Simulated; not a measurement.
# K₂LiAlF₆: crystal structure

K₂LiAlF₆ in the cubic space group Fm3̄m, a = 7.835 Å. This is the relaxed structure, by PBEsol.

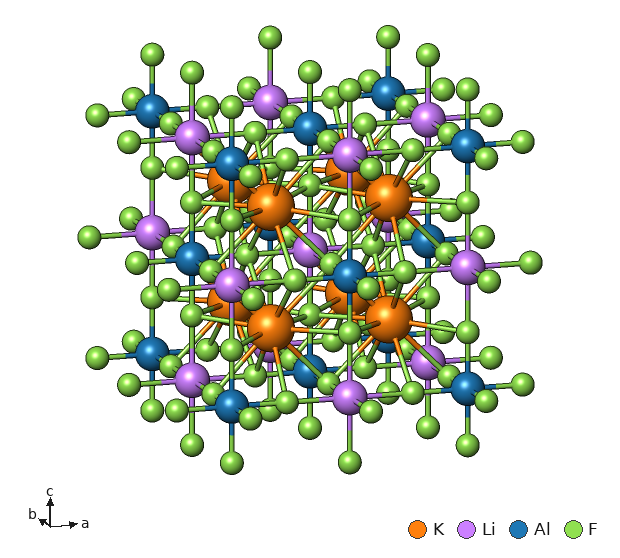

Atoms beyond the cell are drawn where they complete the neighbours of those inside.

Each K has twelve F neighbours, 2.77 Å away, at the corners of a cuboctahedron. Around each Li lie six F, at the corners of a regular octahedron, 2.09 Å away. Each Al has six F neighbours, 1.83 Å away, at the corners of a regular octahedron. The KF₁₂ cuboctahedra share faces and corners with one another. No two LiF₆ octahedra have an atom in common. Each F is bound to one Al, four K and one Li. Taken together, the bonds run through the whole crystal in three dimensions.

The conventional cell holds 4 formula units in 481.0 Å³, which makes a density of 3.12 g/cm³. The run says nothing on whether this crystal structure is the stable one.

Run time: 8.9 s on 8 threads of Arm Neoverse N1, shared host (cell relaxation, PBEsol, K2LiAlF6, 10 atoms, k-mesh 6×6×6, cutoff 420 eV).
